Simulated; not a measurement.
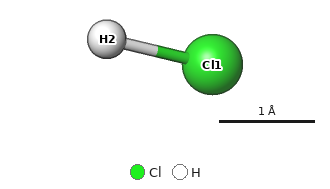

*The input geometry (ball-and-stick view, seen at a tilt; atoms are numbered from 1 in the order of the input).*

## HCl: geometry relaxation

- system: HCl
- method: RKS PBE0-D4/def2-TZVP

Figures and captions count atoms from 1; the log counts them from 0 in places.

The input
```yaml
crystal:
  periodic: [false, false, false]
  atoms:
    - {symbol: Cl, position_ang: [-0.525609, -0.392088, -3.139605]}
    - {symbol: H, position_ang: [0.219920, -0.658287, -2.126317]}
basis:
  gaussian: {orbitals: def2-TZVP}
hamiltonian: {xc: pbe0, dispersion: d4}
relax: {f_tol: 0.005, max_steps: 200}
```

Machine: 4 threads of Arm Neoverse V1, 23 GiB of memory available, shared host.

Run as:
```bash
dft run in.yaml --threads 4 --pin off --events-out ev --progress --plain --max-ram 9574MiB
```

Log
```
Functional definition: PBE0
  name "PBE0"
  cite "Adamo & Barone, J. Chem. Phys. 110, 6158 (1999) doi:10.1063/1.478522"
  cite "Perdew, Burke & Ernzerhof, Phys. Rev. Lett. 77, 3865 (1996) doi:10.1103/PhysRevLett.77.3865"
  parent pbe
  parameter a = 0.25
  parameter kappa = 0.804
  parameter beta = 0.06672455060314922
  exchange = (1 - a)*pbe_x(kappa = kappa, mu = beta*pi^2/3) + a*exact_x
  correlation = pbe_c(beta = beta)
312 factors; their error is unknown
mean field evaluation 1: about -12535.0587 eV, gradient 9.4e0 eV
mean field evaluation 2: about -12535.1391 eV, gradient 8.7e0 eV
mean field evaluation 4: about -12535.2770 eV, gradient 2.2e-1 eV
mean field evaluation 8: about -12535.3157 eV, gradient 5.7e-4 eV
mean field -12535.31567252 eV, -460.6643542229 hartree, gradient 4.2e-5 eV, S^2 0.000000; 0 other end points of the search recorded, 0 dependent functions left out
the calculation of the forces begins
reference -12535.31568790 eV, -460.6643547881 hartree; 9, 9 occupied and 34, 34 virtual orbitals, 312 factors
relax step   1: F+E_penalty+E_count = -12535.32025594 eV  Δ(F+E_penalty+E_count) = +0.000e0 eV  max|allowed force component| = 1.749e-1 eV/Å  Δτ_max = 0.0000 Å  (20 SCF iters, accepted)
these checks for a lower state are left out or cut short: starts, cluster_reference, orbital_swaps, neighbouring_geometries, increment
312 factors; their error is unknown
mean field evaluation 16: about -12535.3163 eV, gradient 9.5e-6 eV
mean field -12535.31632822 eV, -460.6643783194 hartree, gradient 9.9e-6 eV, S^2 0.000000; 0 other end points of the search recorded, 0 dependent functions left out
the calculation of the forces begins
reference -12535.31634358 eV, -460.6643788838 hartree; 9, 9 occupied and 34, 34 virtual orbitals, 312 factors
relax step   2: F+E_penalty+E_count = -12535.32090836 eV  Δ(F+E_penalty+E_count) = -6.524e-4 eV  max|allowed force component| = 7.136e-2 eV/Å  Δτ_max = 0.0021 Å  (25 SCF iters, accepted)
these checks for a lower state are left out or cut short: starts, cluster_reference, orbital_swaps, neighbouring_geometries, increment
312 factors; their error is unknown
mean field -12535.31645841 eV, -460.6643831041 hartree, gradient 1.0e-5 eV, S^2 0.000000; 0 other end points of the search recorded, 0 dependent functions left out
the calculation of the forces begins
reference -12535.31647376 eV, -460.6643836680 hartree; 9, 9 occupied and 34, 34 virtual orbitals, 312 factors
relax step   3: F+E_penalty+E_count = -12535.32103630 eV  Δ(F+E_penalty+E_count) = -1.279e-4 eV  max|allowed force component| = 8.203e-4 eV/Å  Δτ_max = 0.0014 Å  (25 SCF iters, accepted)
312 factors; their error is unknown
mean field evaluation 32: about -12535.1427 eV, gradient 8.7e0 eV
```

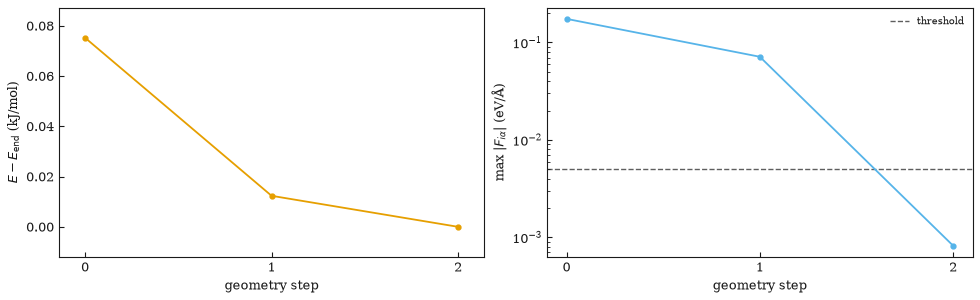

*Progress of the relaxation, step by step (the first geometry is step 0 here and step 1 in the log).*

The atoms keep their places after the best rigid fit (all moves are under 0.005 Å). Distances before and after: Cl1–H2 1.286 → 1.279 Å. The energy falls by 0.08 kJ/mol in 2 geometry steps. The largest force component goes from 0.17 to 0.00082 eV/Å. (Atoms are counted from 1 in the order of the input.)

```
mean field -12535.31645841 eV, -460.6643831041 hartree, gradient 1.0e-5 eV, S^2 0.000000; 1 other end points of the search recorded, 0 dependent functions left out
the calculation of the forces begins
reference -12535.31647376 eV, -460.6643836680 hartree; 9, 9 occupied and 34, 34 virtual orbitals, 312 factors
Total energy: -12535.32105164 eV, -460.6645519021 hartree
Atom 0 at    -0.523574    -0.392815    -3.136839 Å, force    -0.000604     0.000215    -0.000820 eV/Å
Atom 1 at     0.217885    -0.657560    -2.129083 Å, force     0.000604    -0.000215     0.000820 eV/Å
Dipole moment:     0.152258    -0.054365     0.206942 e Å
```

Trajectory as extended XYZ (Å, eV, eV/Å), 3 frames, from step=1 to step=3
```
2
Properties=species:S:1:pos:R:3:forces:R:3 step=1 energy=-12535.32026
Cl   -0.5256   -0.3921   -3.1396    0.1287  -0.0459   0.1749
H     0.2199   -0.6583   -2.1263   -0.1287   0.0459  -0.1749
2
Properties=species:S:1:pos:R:3:forces:R:3 step=2 energy=-12535.32091
Cl   -0.5244   -0.3925   -3.1380    0.0525  -0.0187   0.0714
H     0.2187   -0.6579   -2.1280   -0.0525   0.0187  -0.0714
2
Properties=species:S:1:pos:R:3:forces:R:3 step=3 energy=-12535.32104
Cl   -0.5236   -0.3928   -3.1368   -0.0006   0.0002  -0.0008
H     0.2179   -0.6576   -2.1291    0.0006  -0.0002   0.0008
```

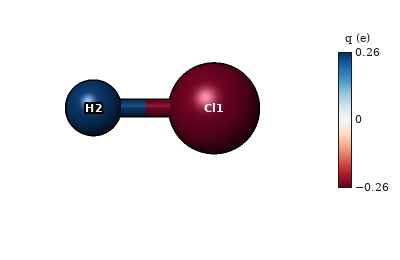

*Mulliken charges, as the colour of each atom (ball-and-stick view, seen on its broad side; atoms are numbered from 1 in the order of the input; Mulliken charges depend strongly on the basis).*

By element: Cl −0.25 and H +0.25 e.

Results in brief

- outcome: converged
- total energy: −12535.3211 eV
- mean-field energy: −12535.3165 eV
- dispersion energy: −0.0046 eV
- SCF solution under orbital rotations: stable
- largest force (length of the vector) at the end: 0.001 eV/Å
- dipole moment: 1.26 D
- wall time: 0.55 s (CPU time 1.5 s)
- peak memory: 0.48 GiB
